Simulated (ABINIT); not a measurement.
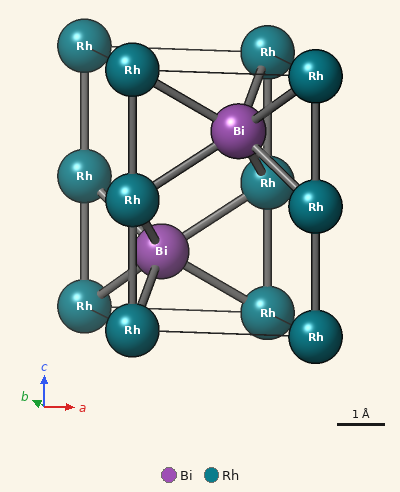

*The structure (ball-and-stick view of the cell of the calculation, seen slightly off an axis).*

Near neighbours in the crystal (not all of them lie inside the picture): Bi has 6 Rh at 2.76 Å; Rh has 6 Bi at 2.76 Å and 2 Rh at 2.83 Å.

## Positron calculation, with input and output: BiRh (part 1 of 2)

The run: positron calculation of BiRh (P6₃/mmc, 4 atoms in the cell). Method and program: Kohn-Sham DFT of a periodic cell, PBE, JTH PAW PBE v2.0, no spin polarisation (ABINIT 10.8.3).

The structure derives from an entry of the Crystallography Open Database.

## Input
```
ndtset 2

pp_dirpath "./"
pseudos "Bi.GGA_PBE-JTH.xml, Rh.GGA_PBE-JTH.xml"

acell 7.7365387542 7.7365387542 10.7015190438
rprim
     1.0000000000     0.0000000000     0.0000000000
    -0.5000000000     0.8660254038     0.0000000000
     0.0000000000     0.0000000000     1.0000000000
ntypat 2
znucl 83 45
natom 4
typat 1 1 2 2
xred
            2/3            1/3            3/4
            1/3            2/3            1/4
            0.0            0.0            1/2
            0.0            0.0            0.0

ecut 517.016339 eV
pawecutdg 38.0

ixc 11

nstep 80

iomode 3
prteig 0
prtebands 0
prtwf 0

kptopt1 1
ngkpt1 6 6 4
nshiftk1 1
shiftk1 0.0 0.0 0.0
nband1 39
occopt1 4
tsmear1 0.1 eV
tolvrs1 1.0e-10
prtden1 1

positron2 1
ixcpositron2 3
getden2 1
kptopt2 0
nkpt2 1
kpt2 0.0 0.0 0.0
nband2 1
occopt2 2
occ2 1.0
posocc2 1.0
toldfe2 1.0e-7
nline2 10
nnsclo2 2
optforces2 0
optstress2 0
prtden2 0
```

Run on 1 thread of Arm Neoverse V1, 24 GiB of memory available, shared host.

Launch command:
```bash
abinit run.abi > log 2>&1
```

## The program's output
```
.Version 10.8.3 of ABINIT
 DATASET    1 : space group P6_3/m m c (#194); Bravais hP (primitive hexag.)
================================================================================
 Values of the parameters that define the memory need for DATASET  1.
     intxc =       0    ionmov =       0      iscf =      17    lmnmax =      18
     lnmax =       6     mgfft =      45  mpssoang =       3    mqgrid =    3001
     natom =       4  nloc_mem =       2    nspden =       1   nspinor =       1
    nsppol =       1      nsym =      24    n1xccc =       1    ntypat =       2
    occopt =       4   xclevel =       2
       mpw =        2211          nfft =       46080          nkpt =          21
 PAW method is used; the additional fine FFT grid is defined by:
   mgfftf=        60    nfftf =    121500
================================================================================
================================================================================

 DATASET    2 : space group P6_3/m m c (#194); Bravais hP (primitive hexag.)
================================================================================
 Values of the parameters that define the memory need for DATASET  2.
     intxc =       0    ionmov =       0      iscf =      17    lmnmax =      18
     lnmax =       6     mgfft =      45  mpssoang =       3    mqgrid =    3001
     natom =       4  nloc_mem =       2    nspden =       1   nspinor =       1
    nsppol =       1      nsym =      24    n1xccc =       1    ntypat =       2
    occopt =       2   xclevel =       2
       mpw =        1094          nfft =       46080          nkpt =           1
 PAW method is used; the additional fine FFT grid is defined by:
   mgfftf=        60    nfftf =    121500
================================================================================
================================================================================

--------------------------------------------------------------------------------
------------- Echo of variables that govern the present computation ------------
--------------------------------------------------------------------------------
 -outvars: echo values of preprocessed input variables --------
            acell      7.7365387542E+00  7.7365387542E+00  1.0701519044E+01 Bohr
              amu      2.08980370E+02  1.02905500E+02
             ecut      1.90000000E+01 Hartree
           getden1          0
           getden2          1
              ixc          11
      ixcpositron1          1
      ixcpositron2          3
           jdtset        1    2
           kptopt1          1
           kptopt2          0
         kptrlatt        6    0    0      0    6    0      0    0    4
          kptrlen1     4.28060762E+01
          kptrlen2     3.00000000E+01
            natom           4
            nband1         39
            nband2          1
           ndtset           2
            ngfft          32      32      45
          ngfftdg          45      45      60
             nkpt1         21
             nkpt2          1
            nline1          4
            nline2         10
           nnsclo1          0
           nnsclo2          2
            nstep          80
             nsym          24
           ntypat           2
           occopt1          4
           occopt2          2
        optforces1          2
        optforces2          0
        optstress1          1
        optstress2          0
        pawecutdg      3.80000000E+01 Hartree
         positron1          0
         positron2          1
           prtden1          1
           prtden2          0
        prtebands           0
           prteig           0
            prtwf           0
            rprim      1.0000000000E+00  0.0000000000E+00  0.0000000000E+00
                      -5.0000000000E-01  8.6602540380E-01  0.0000000000E+00
                       0.0000000000E+00  0.0000000000E+00  1.0000000000E+00
           shiftk1     0.00000000E+00  0.00000000E+00  0.00000000E+00
           shiftk2     5.00000000E-01  5.00000000E-01  5.00000000E-01
          spgroup         194
           toldfe1     0.00000000E+00 Hartree
           toldfe2     1.00000000E-07 Hartree
           tolvrs1     1.00000000E-10
           tolvrs2     0.00000000E+00
           tsmear1     3.67493222E-03 Hartree
           tsmear2     1.00000000E-02 Hartree
            typat      1  1  2  2
           useylm           1
           xangst      2.0469999986E+00  1.1818360002E+00  4.2472499971E+00
                      -7.5754217662E-17  2.3636720005E+00  1.4157499990E+00
                       0.0000000000E+00  0.0000000000E+00  2.8314999981E+00
                       0.0000000000E+00  0.0000000000E+00  0.0000000000E+00
            xcart      3.8682693771E+00  2.2333463662E+00  8.0261392829E+00
                      -1.4315472426E-16  4.4666927324E+00  2.6753797610E+00
                       0.0000000000E+00  0.0000000000E+00  5.3507595219E+00
                       0.0000000000E+00  0.0000000000E+00  0.0000000000E+00
             xred      6.6666666667E-01  3.3333333333E-01  7.5000000000E-01
                       3.3333333333E-01  6.6666666667E-01  2.5000000000E-01
                       0.0000000000E+00  0.0000000000E+00  5.0000000000E-01
                       0.0000000000E+00  0.0000000000E+00  0.0000000000E+00
            znucl       83.00000   45.00000

================================================================================

 chkinp: Checking input parameters for consistency, jdtset=   1.

 chkinp: Checking input parameters for consistency, jdtset=   2.

================================================================================
== DATASET  1 ==================================================================

--- !DatasetInfo
iteration_state: {dtset: 1, }
dimensions: {natom: 4, nkpt: 21, mband: 39, nsppol: 1, nspinor: 1, nspden: 1, mpw: 2211, }
cutoff_energies: {ecut:  19.0, pawecutdg:  38.0, }
electrons: {nelect:   6.40000000E+01, charge:   0.00000000E+00, occopt:   4.00000000E+00, tsmear:   3.67493222E-03, }
meta: {optdriver: 0, ionmov: 0, optcell: 0, iscf: 17, paral_kgb: 0, }
...

 Exchange-correlation functional for the present dataset will be:
  GGA: Perdew-Burke-Ernzerhof functional - ixc=11
  J.P.Perdew, K.Burke, M.Ernzerhof, PRL 77, 3865 (1996)

 Real(R)+Recip(G) space primitive vectors, cartesian coordinates (Bohr,Bohr^-1):
 R(1)=  7.7365388  0.0000000  0.0000000  G(1)=  0.1292568  0.0746264  0.0000000
 R(2)= -3.8682694  6.7000391  0.0000000  G(2)=  0.0000000  0.1492529  0.0000000
 R(3)=  0.0000000  0.0000000 10.7015190  G(3)=  0.0000000  0.0000000  0.0934447
 Unit cell volume ucvol=  5.5471444E+02 bohr^3
 Angles (23,13,12)=  9.00000000E+01  9.00000000E+01  1.20000000E+02 degrees

 Coarse grid specifications (used for wave-functions):

 getcut: wavevector=  0.0000  0.0000  0.0000  ngfft=  32  32  45
         ecut(hartree)=     19.000   => boxcut(ratio)=   2.09539

 Fine grid specifications (used for densities):

 getcut: wavevector=  0.0000  0.0000  0.0000  ngfft=  45  45  60
         ecut(hartree)=     38.000   => boxcut(ratio)=   2.02045

--- Pseudopotential description ------------------------------------------------
- pspini: atom type   1  psp file is ./Bi.GGA_PBE-JTH.xml
 Pseudopotential format is: paw10
 basis_size (lnmax)=  6 (lmn_size= 18), orbitals=   0   0   1   1   2   2
 Spheres core radius: rc_sph= 2.41230754
 Shapefunction is BESSEL type: shapef(r,l)=aa(1,l)*jl(q(1,l)*r)+aa(2,l)*jl(q(2,l)*r)
 Radius for shape functions =  2.20555141
 Compensation charge density is not taken into account in XC energy/potential

- pspini: atom type   2  psp file is ./Rh.GGA_PBE-JTH.xml
 Pseudopotential format is: paw10
 basis_size (lnmax)=  6 (lmn_size= 18), orbitals=   0   0   1   1   2   2
 Spheres core radius: rc_sph= 2.21251062
 Shapefunction is SIN type: shapef(r)=[sin(pi*r/rshp)/(pi*r/rshp)]**2
 Radius for shape functions =  2.00372819
 Compensation charge density is not taken into account in XC energy/potential

   6.39783111E+03                                ecore*ucvol(ha*bohr**3)
--------------------------------------------------------------------------------

================================================================================

--- !BeginCycle
iteration_state: {dtset: 1, }
solver: {iscf: 17, nstep: 80, nline: 4, wfoptalg: 10, }
tolerances: {tolvrs: 1.00E-10, }
...

     iter   Etot(hartree)      deltaE(h)  residm     nres2
 ETOT  1  -357.20089424674    -3.572E+02 1.836E+01 5.671E+01
 ETOT  2  -367.65943968469    -1.046E+01 2.515E-01 1.232E+02
 ETOT  3  -367.20917296440     4.503E-01 5.263E-01 1.087E+01
 ETOT  4  -367.19417492893     1.500E-02 6.602E-02 5.484E+00
 ETOT  5  -367.17764486219     1.653E-02 7.981E-03 2.044E+00
 ETOT  6  -367.16559434182     1.205E-02 4.785E-03 9.397E-02
 ETOT  7  -367.16574186801    -1.475E-04 3.499E-03 9.571E-03
 ETOT  8  -367.16577324563    -3.138E-05 8.981E-04 1.208E-03
 ETOT  9  -367.16577939703    -6.151E-06 1.168E-03 3.386E-05
 ETOT 10  -367.16578044441    -1.047E-06 2.687E-04 1.048E-05
 ETOT 11  -367.16578051033    -6.592E-08 3.496E-04 1.112E-06
 ETOT 12  -367.16578051390    -3.574E-09 1.226E-04 7.396E-08
 ETOT 13  -367.16578051538    -1.481E-09 1.188E-04 2.608E-08
 ETOT 14  -367.16578051546    -7.230E-11 9.940E-05 6.584E-10
 ETOT 15  -367.16578051544     1.154E-11 1.031E-04 4.954E-10
 ETOT 16  -367.16578051545    -6.537E-12 1.076E-04 5.048E-11

 At SCF step   16       nres2   =  5.05E-11 < tolvrs=  1.00E-10 =>converged.

 Cartesian components of stress tensor (hartree/bohr^3)
  sigma(1 1)= -1.88875658E-04  sigma(3 2)=  0.00000000E+00
  sigma(2 2)= -1.88875659E-04  sigma(3 1)=  0.00000000E+00
  sigma(3 3)= -1.66237125E-04  sigma(2 1)=  0.00000000E+00

--- !ResultsGS
iteration_state: {dtset: 1, }
comment   : Summary of ground state results
lattice_vectors:
- [  7.7365388,   0.0000000,   0.0000000, ]
- [ -3.8682694,   6.7000391,   0.0000000, ]
- [  0.0000000,   0.0000000,  10.7015190, ]
lattice_lengths: [   7.73654,    7.73654,   10.70152, ]
lattice_angles: [ 90.000,  90.000, 120.000, ] # degrees, (23, 13, 12)
lattice_volume:   5.5471444E+02
convergence: {deltae: -6.537E-12, res2:  5.048E-11, residm:  1.076E-04, diffor: null, }
etotal    :  -3.67165781E+02
entropy   :   0.00000000E+00
fermie    :   4.25663746E-01
cartesian_stress_tensor: # hartree/bohr^3
- [ -1.88875658E-04,   0.00000000E+00,   0.00000000E+00, ]
- [  0.00000000E+00,  -1.88875659E-04,   0.00000000E+00, ]
- [  0.00000000E+00,   0.00000000E+00,  -1.66237125E-04, ]
pressure_GPa:   5.3349E+00
xred      :
- [  6.6667E-01,   3.3333E-01,   7.5000E-01, Bi]
- [  3.3333E-01,   6.6667E-01,   2.5000E-01, Bi]
- [  0.0000E+00,   0.0000E+00,   5.0000E-01, Rh]
- [  0.0000E+00,   0.0000E+00,   0.0000E+00, Rh]
cartesian_forces: # hartree/bohr
- [ -4.87259669E-28,   4.01885001E-29,   7.37148532E-32, ]
- [  3.48042621E-28,  -1.20565500E-28,  -2.45716177E-32, ]
- [  6.96085241E-29,   4.01885001E-29,  -2.45716177E-32, ]
- [  6.96085241E-29,   4.01885001E-29,  -2.45716177E-32, ]
force_length_stats: {min:   8.03770041E-29, max:   4.88914211E-28, mean:   2.54500477E-28, }
...

 Integrated electronic density in atomic spheres:
 ------------------------------------------------
 Atom  Sphere_radius  Integrated_density
    1        2.41231         12.21847980
    2        2.41231         12.21847980
    3        2.21251         14.99153159
    4        2.21251         14.99153159

================================================================================

 ----iterations are completed or convergence reached----

 Mean square residual over all n,k,spin=   41.253E-08; max=  10.757E-05
 reduced coordinates (array xred) for    4 atoms
       0.666666666667      0.333333333333      0.750000000000
       0.333333333333      0.666666666667      0.250000000000
       0.000000000000      0.000000000000      0.500000000000
       0.000000000000      0.000000000000      0.000000000000
 rms dE/dt=  1.6452E-27; max dE/dt=  4.3082E-27; dE/dt below (all hartree)
    1       0.000000000000     -0.000000000000     -0.000000000000
    2      -0.000000000000      0.000000000000      0.000000000000
    3       0.000000000000      0.000000000000      0.000000000000
    4       0.000000000000      0.000000000000      0.000000000000

 cartesian coordinates (angstrom) at end:
    1      2.04699999860655     1.18183600024789     4.24724999713618
    2     -0.00000000000000     2.36367200049579     1.41574999904539
    3      0.00000000000000     0.00000000000000     2.83149999809079
    4      0.00000000000000     0.00000000000000     0.00000000000000

 cartesian forces (hartree/bohr) at end:
    1     -0.00000000000000     0.00000000000000     0.00000000000000
    2      0.00000000000000    -0.00000000000000    -0.00000000000000
    3      0.00000000000000     0.00000000000000    -0.00000000000000
    4      0.00000000000000     0.00000000000000    -0.00000000000000
 frms,max,avg= 1.7972844E-28 4.8725967E-28   0.000E+00  0.000E+00  0.000E+00 h/b
```

Timing: the ABINIT run behind this (4 atoms in its input) took 98 s of wall time on one thread of Arm Neoverse V1. The machine was shared, so the time is rough.
